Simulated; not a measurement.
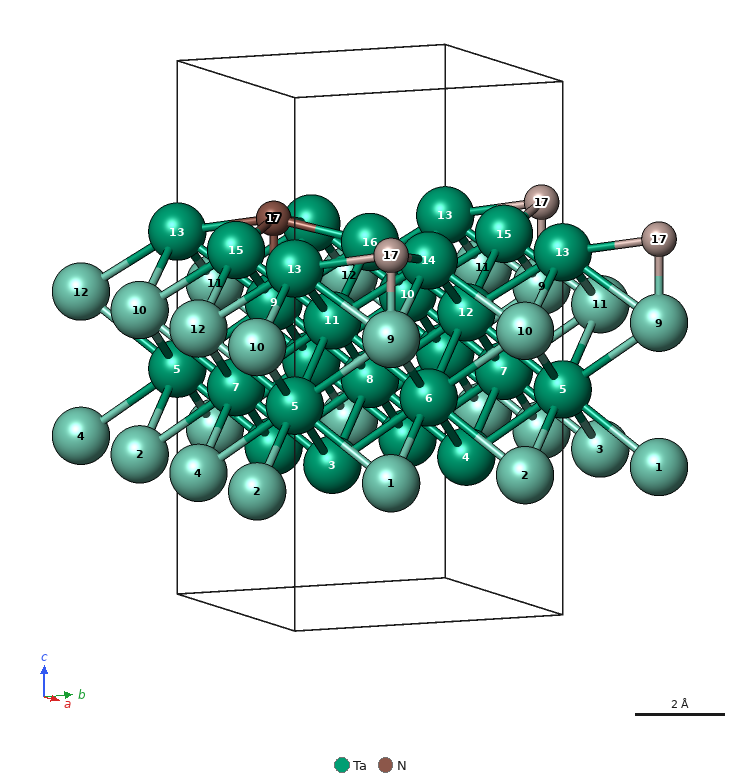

The starting structure (ball-and-stick view of the cell of the calculation, with the vacuum cut short, seen slightly off an axis; neighbours outside the cell are drawn fainter; atoms are numbered from 1 in the order of the input). An atom can appear more than once, as a periodic image.

## Run report: Ta16N, geometry relaxation (part 1 of 2)

Ta16N (slab, 17 atoms in the cell), computed with DFT PBE, scalar-relativistic, plane waves, PAW, PAW set soft_1, no spin polarisation.

The structure derives from an entry of the Crystallography Open Database. The input holds or restrains some coordinates. Forces given for the steps count only the free coordinates. Figures and captions count atoms from 1; the log counts them from 0 in places.

Output:
```
Engine: dft, x86_64-unknown-linux-gnu
Pseudopotentials: kind: paw
Pseudopotential: Ta, paw, valence charge 13, recommended cutoff 420 eV (normal), [file]
Pseudopotential: N, paw, valence charge 5, recommended cutoff 420 eV (normal), [file]
Functional definition: PBE
  parameter kappa = 0.804
  parameter beta = 0.06672455060314922
  exchange = pbe_x(kappa = kappa, mu = beta*pi^2/3)
  correlation = pbe_c(beta = beta)
Crystal: 17 atoms, lattice volume = 894.447 Å³
Basis set: ecut = 420 eV, 17475 PW (Γ), exchange–correlation on 90×90×288 points (8 copies of the dense FFT grid, shifted against one another)
Bands: 128, of which v1, the nominal top of the filled ones, is band 107 counted from 1 (106 counted from 0)
Symmetry: 8 space group operations
Space group: P4mm (ITA 99), of the structure as read, at distance tolerance 9.6e-5 Å
k-points: 6 of 16
Non-local potential: Ta, projectors of the file, l = 0: 3, l = 1: 2, l = 2: 2, l = 3: 1
Non-local potential: N, projectors of the file, l = 0: 2, l = 1: 2, l = 2: 1
PAW form: soft (Blöchl's): semilocal exchange-correlation on the pseudo side does not see the compensation charge
PAW one-centre angular grid: Ta, 590 points (default); XC on 64 Gauss nodes
PAW one-centre angular grid: N, 110 points (default); XC on 64 Gauss nodes
Initial density: superposition of atomic densities (neutral atoms: chi_scale 0, normalization atom)
Initial wavefunctions: pseudopotential atomic-orbital guess
Functional: x = pbe(κ = 0.804, μ = 0.2195149727645171), c = pbe(β = 0.06672455060314922)
SCF iter   1: F=—  HF=-159322.416133 eV  |F-HF|=—  |Δ(HF+E_count)|=         —  Δρ=5.29e-2  dr2=1.76e2  ethr=3.10e-3  p=-0.000 e·Å  D=-2.57e-6 V/Å  ΔV_dip=0.00 eV  dr2_dipole=6.10e0  V_vac-E_F(+/−)=6.73/6.73 eV  ⟨swp⟩=10.0  Hψ=3940  notcnv=0
efield: sawtooth ramp at fractional position 0.8056 (placed from the atoms, in the widest stretch of the axis that holds none; the zero of the levels goes with the place), width 0.0400; the density the first Hamiltonian is built on has a dipole p = -0.000 e·Å; the dipole correction subtracts the counter field D = -2.57e-6 V/Å, which shifts the + side's vacuum level by +0.00 eV against the − side's; the planar-averaged density in the ramp window peaks in size at 2.6e-6 e/Å³
preconditioner: auto → LDOS  [metal: Δε(μ)=0.055 eV  Ē_g=4.852 eV  σ=0.100 eV  W_gap=0.29  n_scr=160 (ndim 8)  ℏωp=11.4 eV  f_vac=0.554  D(μ)=10.58/eV (n_scr^D=48)  β→1.0]
SCF iter   2: F=—  HF=-159388.120473 eV  |F-HF|=—  |Δ(HF+E_count)|=    6.57e1  Δρ=1.15e-1  dr2=2.61e3  ethr=3.10e-3  p=-1.556 e·Å  D=-3.15e-1 V/Å  ΔV_dip=6.39 eV  dr2_dipole=1.40e3  V_vac-E_F(+/−)=3.06/-3.33 eV  ⟨swp⟩=19.3  Hψ=8547  notcnv=0  defer=52  recentre
SCF iter   3: F=—  HF=-159309.638398 eV  |F-HF|=—  |Δ(HF+E_count)|=    7.85e1  Δρ=3.23e-2  dr2=7.72e1  ethr=3.10e-3  p=-0.167 e·Å  D=-3.38e-2 V/Å  ΔV_dip=0.69 eV  dr2_dipole=2.43e0  V_vac-E_F(+/−)=6.21/5.54 eV  ⟨swp⟩=13.7  Hψ=5429  notcnv=0  defer=57
SCF iter   4: F=—  HF=-159303.662894 eV  |F-HF|=—  |Δ(HF+E_count)|=    5.98e0  Δρ=2.00e-2  dr2=1.10e1  ethr=3.10e-3  p=0.449 e·Å  D=9.08e-2 V/Å  ΔV_dip=-1.84 eV  dr2_dipole=5.66e-3  V_vac-E_F(+/−)=3.68/5.51 eV  ⟨swp⟩=7.2  Hψ=2136  notcnv=0  defer=56
SCF iter   5: F=—  HF=-159302.596716 eV  |F-HF|=—  |Δ(HF+E_count)|=    1.07e0  Δρ=5.76e-3  dr2=2.21e0  ethr=3.10e-3  p=0.048 e·Å  D=9.65e-3 V/Å  ΔV_dip=-0.20 eV  dr2_dipole=7.85e-1  V_vac-E_F(+/−)=4.08/4.28 eV  ⟨swp⟩=4.5  Hψ=1435  notcnv=0  defer=49
SCF iter   6: F=—  HF=-159302.672522 eV  |F-HF|=—  |Δ(HF+E_count)|=   7.58e-2  Δρ=3.47e-3  dr2=7.99e-1  ethr=1.04e-3  p=-0.339 e·Å  D=-6.86e-2 V/Å  ΔV_dip=1.39 eV  dr2_dipole=1.82e-1  V_vac-E_F(+/−)=3.56/2.18 eV  ⟨swp⟩=2.8  Hψ=1235  notcnv=0  defer=49
SCF iter   7: F=—  HF=-159302.590166 eV  |F-HF|=—  |Δ(HF+E_count)|=   8.24e-2  Δρ=1.06e-3  dr2=1.85e-1  ethr=3.75e-4  p=-0.279 e·Å  D=-5.64e-2 V/Å  ΔV_dip=1.14 eV  dr2_dipole=1.65e-1  V_vac-E_F(+/−)=3.56/2.44 eV  ⟨swp⟩=2.0  Hψ=1048  notcnv=0  defer=48
SCF iter   8: F=—  HF=-159302.553304 eV  |F-HF|=—  |Δ(HF+E_count)|=   3.69e-2  Δρ=7.15e-4  dr2=1.25e-1  ethr=8.67e-5  p=-0.177 e·Å  D=-3.59e-2 V/Å  ΔV_dip=0.73 eV  dr2_dipole=9.25e-2  V_vac-E_F(+/−)=3.56/2.84 eV  ⟨swp⟩=2.0  Hψ=1042  notcnv=0  defer=48
SCF iter   9: F=—  HF=-159302.524278 eV  |F-HF|=—  |Δ(HF+E_count)|=   2.90e-2  Δρ=5.43e-4  dr2=4.49e-2  ethr=5.85e-5  p=-0.058 e·Å  D=-1.18e-2 V/Å  ΔV_dip=0.24 eV  dr2_dipole=2.96e-2  V_vac-E_F(+/−)=3.56/3.32 eV  ⟨swp⟩=2.3  Hψ=815  notcnv=0  defer=48
SCF iter  10: F=—  HF=-159302.512939 eV  |F-HF|=—  |Δ(HF+E_count)|=   1.13e-2  Δρ=4.14e-4  dr2=1.61e-2  ethr=2.11e-5  p=0.112 e·Å  D=2.26e-2 V/Å  ΔV_dip=-0.46 eV  dr2_dipole=2.77e-3  V_vac-E_F(+/−)=3.58/4.03 eV  ⟨swp⟩=3.3  Hψ=1047  notcnv=0  defer=48
SCF iter  11: F=—  HF=-159302.512053 eV  |F-HF|=—  |Δ(HF+E_count)|=   8.86e-4  Δρ=9.77e-5  dr2=7.47e-4  ethr=7.56e-6  p=0.107 e·Å  D=2.17e-2 V/Å  ΔV_dip=-0.44 eV  dr2_dipole=2.99e-5  V_vac-E_F(+/−)=3.58/4.02 eV  ⟨swp⟩=2.0  Hψ=908  notcnv=0  defer=48
SCF iter  12: F=—  HF=-159302.511894 eV  |F-HF|=—  |Δ(HF+E_count)|=   1.59e-4  Δρ=5.99e-5  dr2=8.42e-5  ethr=3.51e-7  p=0.109 e·Å  D=2.20e-2 V/Å  ΔV_dip=-0.45 eV  dr2_dipole=2.89e-6  V_vac-E_F(+/−)=3.58/4.03 eV  ⟨swp⟩=3.2  Hψ=1048  notcnv=0  defer=48
SCF iter  13: F=-159302.511893 eV  HF=-159302.511905 eV  |F-HF|=1.20e-5  |Δ(HF+E_count)|=   1.05e-5  Δρ=1.73e-5  dr2=1.33e-5  ethr=7.34e-9  p=0.110 e·Å  D=2.23e-2 V/Å  ΔV_dip=-0.45 eV  dr2_dipole=3.02e-6  V_vac-E_F(+/−)=3.58/4.03 eV  ⟨swp⟩=24.0  Hψ=5568  notcnv=0
SCF 1 converged in 13 iterations: F = -159302.511893 eV  dr2 = 1.33e-5
  greatest PAW one-centre occupation: 0.999 electrons in one spin orbital (limit 2), on the Ta atom at site 8 (counted from 0), in its partial waves of l = 0
relax step   1: F+E_penalty+E_count = -159302.51189269 eV  Δ(F+E_penalty+E_count) = +0.000e0 eV  max|allowed force component| = 3.520e0 eV/Å  Δτ_max = 0.0000 Å  (13 SCF iters, dr2 threshold 1.56e-5 eV, accepted)
Initial density: handed on by an earlier stage of this run
Initial wavefunctions: those handed on with the density
iter 1 solved again at ethr=4.57e-5 eV; its pass at ethr=3.10e-3 eV (dr2=9.73e-2 eV) is discarded
SCF iter   1: F=—  HF=-159302.794799 eV  |F-HF|=—  |Δ(HF+E_count)|=         —  Δρ=3.20e-3  dr2=9.88e-2  ethr=4.57e-5  p=0.110 e·Å  D=2.23e-2 V/Å  ΔV_dip=-0.45 eV  dr2_dipole=7.83e-3  V_vac-E_F(+/−)=3.58/4.03 eV  ⟨swp⟩=1.7  Hψ=2332  notcnv=0  defer=43
efield: sawtooth ramp at fractional position 0.8056 (handed on by an earlier solve), width 0.0400; the density the first Hamiltonian is built on has a dipole p = 0.110 e·Å; the dipole correction subtracts the counter field D = 2.23e-2 V/Å, which shifts the + side's vacuum level by -0.45 eV against the − side's; the planar-averaged density in the ramp window peaks in size at 4.7e-6 e/Å³
preconditioner: auto → LDOS  [metal: Δε(μ)=0.068 eV  Ē_g=3.705 eV  σ=0.100 eV  W_gap=0.37  n_scr=160 (ndim 8)  ℏωp=11.4 eV  f_vac=0.560  D(μ)=8.34/eV (n_scr^D=28)  β→1.0]
SCF iter   2: F=—  HF=-159302.787779 eV  |F-HF|=—  |Δ(HF+E_count)|=   7.02e-3  Δρ=2.28e-3  dr2=9.14e-2  ethr=4.57e-5  p=0.071 e·Å  D=1.44e-2 V/Å  ΔV_dip=-0.29 eV  dr2_dipole=5.06e-3  V_vac-E_F(+/−)=3.74/4.03 eV  ⟨swp⟩=3.0  Hψ=1481  notcnv=0  defer=43
SCF iter   3: F=—  HF=-159302.772625 eV  |F-HF|=—  |Δ(HF+E_count)|=   1.52e-2  Δρ=1.24e-3  dr2=2.23e-2  ethr=4.29e-5  p=0.093 e·Å  D=1.89e-2 V/Å  ΔV_dip=-0.38 eV  dr2_dipole=6.37e-4  V_vac-E_F(+/−)=3.65/4.04 eV  ⟨swp⟩=2.0  Hψ=1097  notcnv=0  defer=43
SCF iter   4: F=—  HF=-159302.769236 eV  |F-HF|=—  |Δ(HF+E_count)|=   3.39e-3  Δρ=1.90e-4  dr2=3.82e-4  ethr=1.05e-5  p=0.094 e·Å  D=1.91e-2 V/Å  ΔV_dip=-0.39 eV  dr2_dipole=2.97e-5  V_vac-E_F(+/−)=3.65/4.04 eV  ⟨swp⟩=2.0  Hψ=1111  notcnv=0  defer=43
SCF iter   5: F=-159302.769166 eV  HF=-159302.769204 eV  |F-HF|=3.80e-5  |Δ(HF+E_count)|=   3.19e-5  Δρ=5.86e-5  dr2=6.00e-5  ethr=4.69e-8  p=0.094 e·Å  D=1.90e-2 V/Å  ΔV_dip=-0.39 eV  dr2_dipole=8.14e-7  V_vac-E_F(+/−)=3.65/4.04 eV  ⟨swp⟩=13.3  Hψ=4057  notcnv=0
SCF 2 converged in 5 iterations: F = -159302.769166 eV  dr2 = 6.00e-5
relax step   2: F+E_penalty+E_count = -159302.76916564 eV  Δ(F+E_penalty+E_count) = -2.573e-1 eV  max|allowed force component| = 1.123e0 eV/Å  Δτ_max = 0.1147 Å  (5 SCF iters, dr2 threshold 1.00e-4 eV, accepted)
SCF iter   1: F=—  HF=-159302.816042 eV  |F-HF|=—  |Δ(HF+E_count)|=         —  Δρ=1.71e-3  dr2=2.94e-2  ethr=1.61e-4  p=0.094 e·Å  D=1.90e-2 V/Å  ΔV_dip=-0.39 eV  dr2_dipole=2.59e-3  V_vac-E_F(+/−)=3.65/4.04 eV  ⟨swp⟩=2.2  Hψ=1274  notcnv=0  defer=36
efield: sawtooth ramp at fractional position 0.8056 (handed on by an earlier solve), width 0.0400; the density the first Hamiltonian is built on has a dipole p = 0.094 e·Å; the dipole correction subtracts the counter field D = 1.90e-2 V/Å, which shifts the + side's vacuum level by -0.39 eV against the − side's; the planar-averaged density in the ramp window peaks in size at 3.4e-6 e/Å³
preconditioner: auto → LDOS  [metal: Δε(μ)=0.053 eV  Ē_g=3.692 eV  σ=0.100 eV  W_gap=0.29  n_scr=160 (ndim 8)  ℏωp=11.4 eV  f_vac=0.559  D(μ)=8.59/eV (n_scr^D=28)  β→1.0]
SCF iter   2: F=—  HF=-159302.816943 eV  |F-HF|=—  |Δ(HF+E_count)|=   9.01e-4  Δρ=1.77e-3  dr2=4.59e-2  ethr=1.38e-5  p=0.069 e·Å  D=1.39e-2 V/Å  ΔV_dip=-0.28 eV  dr2_dipole=6.28e-4  V_vac-E_F(+/−)=3.76/4.04 eV  ⟨swp⟩=3.0  Hψ=1668  notcnv=0  defer=37
SCF iter   3: F=—  HF=-159302.811640 eV  |F-HF|=—  |Δ(HF+E_count)|=   5.30e-3  Δρ=1.20e-3  dr2=2.25e-2  ethr=1.38e-5  p=0.080 e·Å  D=1.62e-2 V/Å  ΔV_dip=-0.33 eV  dr2_dipole=1.08e-3  V_vac-E_F(+/−)=3.71/4.04 eV  ⟨swp⟩=3.0  Hψ=1151  notcnv=0  defer=37
SCF iter   4: F=—  HF=-159302.808438 eV  |F-HF|=—  |Δ(HF+E_count)|=   3.20e-3  Δρ=1.66e-4  dr2=4.84e-4  ethr=1.05e-5  p=0.082 e·Å  D=1.67e-2 V/Å  ΔV_dip=-0.34 eV  dr2_dipole=3.27e-9  V_vac-E_F(+/−)=3.70/4.04 eV  ⟨swp⟩=2.0  Hψ=978  notcnv=0  defer=37
SCF iter   5: F=—  HF=-159302.808337 eV  |F-HF|=—  |Δ(HF+E_count)|=   1.02e-4  Δρ=5.30e-5  dr2=7.75e-5  ethr=2.27e-7  p=0.082 e·Å  D=1.65e-2 V/Å  ΔV_dip=-0.34 eV  dr2_dipole=1.97e-6  V_vac-E_F(+/−)=3.71/4.04 eV  ⟨swp⟩=3.0  Hψ=1181  notcnv=0  defer=36
SCF iter   6: F=-159302.808326 eV  HF=-159302.808330 eV  |F-HF|=4.05e-6  |Δ(HF+E_count)|=   6.54e-6  Δρ=1.74e-5  dr2=5.24e-6  ethr=3.64e-8  p=0.082 e·Å  D=1.66e-2 V/Å  ΔV_dip=-0.34 eV  dr2_dipole=5.72e-7  V_vac-E_F(+/−)=3.71/4.04 eV  ⟨swp⟩=14.3  Hψ=3169  notcnv=0
SCF 3 converged in 6 iterations: F = -159302.808326 eV  dr2 = 5.24e-6
relax step   3: F+E_penalty+E_count = -159302.80832629 eV  Δ(F+E_penalty+E_count) = -3.916e-2 eV  max|allowed force component| = 7.287e-2 eV/Å  Δτ_max = 0.0675 Å  (6 SCF iters, dr2 threshold 7.88e-5 eV, accepted)
SCF iter   1: F=—  HF=-159302.808636 eV  |F-HF|=—  |Δ(HF+E_count)|=         —  Δρ=1.43e-4  dr2=2.13e-4  ethr=9.35e-7  p=0.082 e·Å  D=1.66e-2 V/Å  ΔV_dip=-0.34 eV  dr2_dipole=1.29e-5  V_vac-E_F(+/−)=3.71/4.04 eV  ⟨swp⟩=2.2  Hψ=1194  notcnv=0
efield: sawtooth ramp at fractional position 0.8056 (handed on by an earlier solve), width 0.0400; the density the first Hamiltonian is built on has a dipole p = 0.082 e·Å; the dipole correction subtracts the counter field D = 1.66e-2 V/Å, which shifts the + side's vacuum level by -0.34 eV against the − side's; the planar-averaged density in the ramp window peaks in size at 3.4e-6 e/Å³
preconditioner: auto → LDOS  [metal: Δε(μ)=0.051 eV  Ē_g=3.693 eV  σ=0.100 eV  W_gap=0.28  n_scr=160 (ndim 8)  ℏωp=11.4 eV  f_vac=0.559  D(μ)=8.68/eV (n_scr^D=28)  β→1.0]
SCF iter   2: F=—  HF=-159302.808681 eV  |F-HF|=—  |Δ(HF+E_count)|=   4.49e-5  Δρ=1.96e-4  dr2=5.33e-4  ethr=9.98e-8  p=0.080 e·Å  D=1.62e-2 V/Å  ΔV_dip=-0.33 eV  dr2_dipole=8.97e-7  V_vac-E_F(+/−)=3.71/4.04 eV  ⟨swp⟩=3.0  Hψ=1494  notcnv=0  recentre
SCF iter   3: F=—  HF=-159302.808606 eV  |F-HF|=—  |Δ(HF+E_count)|=   7.56e-5  Δρ=7.17e-5  dr2=5.62e-5  ethr=9.98e-8  p=0.081 e·Å  D=1.64e-2 V/Å  ΔV_dip=-0.33 eV  dr2_dipole=6.37e-7  V_vac-E_F(+/−)=3.71/4.04 eV  ⟨swp⟩=3.0  Hψ=1151  notcnv=0
SCF iter   4: F=—  HF=-159302.808518 eV  |F-HF|=—  |Δ(HF+E_count)|=   8.76e-5  Δρ=1.08e-5  dr2=1.07e-6  ethr=2.64e-8  p=0.081 e·Å  D=1.64e-2 V/Å  ΔV_dip=-0.33 eV  dr2_dipole=5.26e-10  V_vac-E_F(+/−)=3.71/4.04 eV  ⟨swp⟩=2.3  Hψ=985  notcnv=0
SCF iter   5: F=—  HF=-159302.808518 eV  |F-HF|=—  |Δ(HF+E_count)|=   1.79e-7  Δρ=3.85e-6  dr2=5.72e-7  ethr=5.04e-10  p=0.081 e·Å  D=1.64e-2 V/Å  ΔV_dip=-0.33 eV  dr2_dipole=1.37e-8  V_vac-E_F(+/−)=3.71/4.04 eV  ⟨swp⟩=3.0  Hψ=1220  notcnv=0
SCF iter   6: F=-159302.808518 eV  HF=-159302.808518 eV  |F-HF|=1.00e-8  |Δ(HF+E_count)|=   6.72e-9  Δρ=1.23e-6  dr2=2.20e-8  ethr=4.69e-11  p=0.081 e·Å  D=1.64e-2 V/Å  ΔV_dip=-0.33 eV  dr2_dipole=3.83e-9  V_vac-E_F(+/−)=3.71/4.04 eV  ⟨swp⟩=8.8  Hψ=3331  notcnv=0
SCF 4 converged in 6 iterations: F = -159302.808518 eV  dr2 = 2.20e-8
relax step   4: F+E_penalty+E_count = -159302.80851833 eV  Δ(F+E_penalty+E_count) = -1.920e-4 eV  max|allowed force component| = 4.736e-3 eV/Å  Δτ_max = 0.0056 Å  (6 SCF iters, accepted)
```

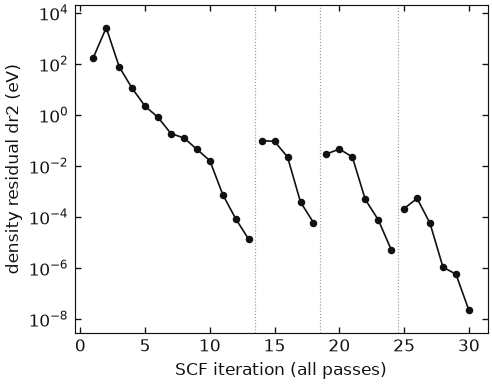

Convergence of the self-consistent field: density residual dr2 against the SCF iteration. The dotted lines part the SCF passes of the relaxation: geometry steps, rejected trials and re-solves on a re-selected basis. The passes take 13, 5, 6 and 6 iterations.

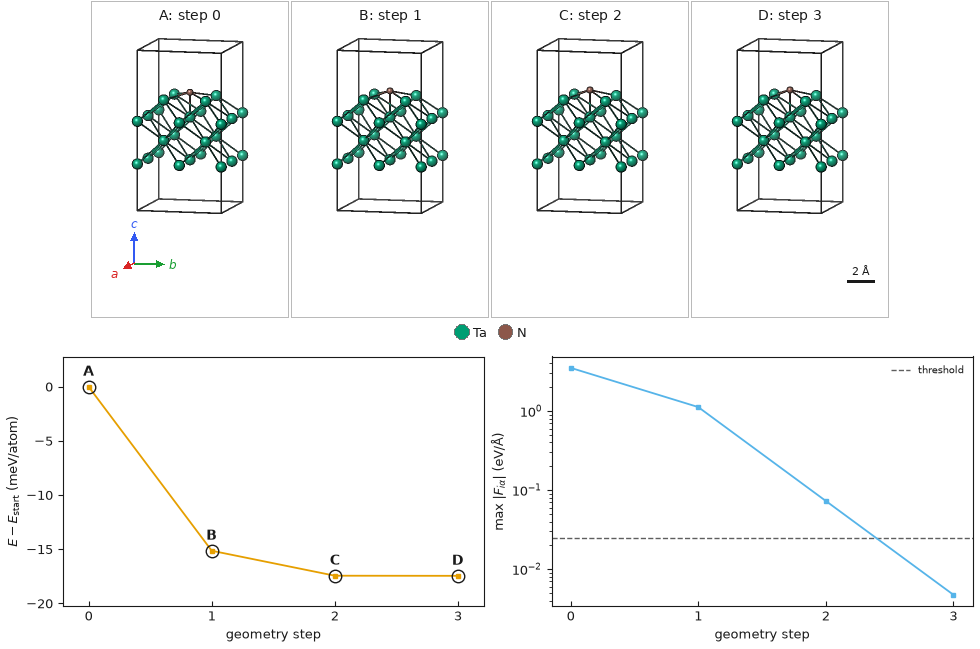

Frames of the restrained relaxation (ball-and-stick view of the cell of the calculation, with the vacuum cut short (origin shifted), seen slightly off an axis) above the curves, on which the letters mark them (the first geometry is step 0 here and step 1 in the log).

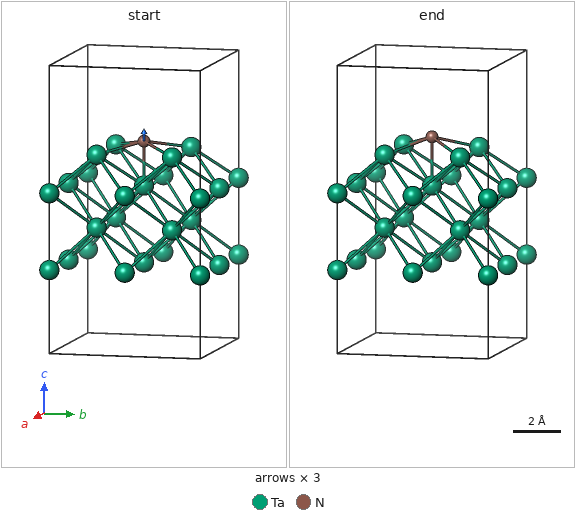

Before (left) and after (right) the restrained relaxation, at one scale (ball-and-stick view of the cell of the calculation, with the vacuum cut short (origin shifted), seen slightly off an axis). The blue arrows give the displacements, magnified 3 times. After 3 geometry steps the energy has fallen by 17.4 meV per atom. Largest force component: 3.5 eV/Å at the start, 0.0047 eV/Å at the end. The largest move is that of N17, 0.19 Å. Ta stays in place. The cell stays as it was. Distances before and after: Ta9–N17 1.914 → 2.101 Å, Ta13–N17 2.384 → 2.424 Å. Among the angles that change: Ta13–N17–Ta16 159.7° → 151.0°, Ta12–Ta16–N17 157.7° → 162.0°, Ta9–Ta16–N17 42.6° → 47.0°. (Atoms are counted from 1 in the order of the input.)

```
SCF converged after 6 iterations
Free energy (F): -159302.808518 eV
Harris-Foulkes:  -159302.808518 eV  (|F-HF|=1.00e-8)
Internal energy: -159302.765070 eV  (E = F + TS)
E sigma→0 (E₀):  -159302.786794 eV
Entropy (-TS):   -0.043448 eV (-2.556 meV/atom)
Fermi energy:    3.736066 eV
Dipole field:    D = 0.016442 V/Å  (p = 0.081273 e·Å, saw-weighted, corrected)
Work function:   Φ+ = 3.7096 eV   Φ− = 4.0434 eV
Levels:          The Fermi level and band energies are counted from a zero that moves with the ramp; work functions are not
--- Per-component energies (eV) ---
  E_band       = -4886.348909
  E_kinetic    = 6375.829273
  E_local      = -155151.472585  (includes V_loc(G=0)·N_el)
  E_nonlocal   = -141.539493
  E_hartree    = 74737.709385
  E_xc         = -5174.301243
  E_vxc        = -3779.675951  (∫ρ·V_xc dr)
  E_paw        = -132998.924804  (= ΣΔE_a)
  E_vpaw       = -1665.263158  (= ΣTr[D̂ρ^β])
  E_aug_tail   = 0.002281  (compensation charges beyond the density's cutoff)
  E_efield     = 0.000668  (sawtooth field / dipole correction)
  E_vefield    = 0.347645  (∫n·V_field dr)
  E_ewald      = 53049.931448
  E_smearing   = -0.043448  (= −TS)
  E_closure    = 0.000000  (closes the sum)
  Σ components = -159302.808518   (vs F -159302.808518, Δ=0.00e0)
```

Time and hardware: a run of the PBE relaxation behind this (17 atoms in its input) took 82 s of wall time on 8 threads of Arm Neoverse N1, with a peak memory of 2.6 GiB. Launch command: `dft run input.yaml --threads 8 --pin off --max-ram 22528MiB --backend cpu --events-out ev --progress --plain --runs-dir out`. The host was shared, and the program was a development build.
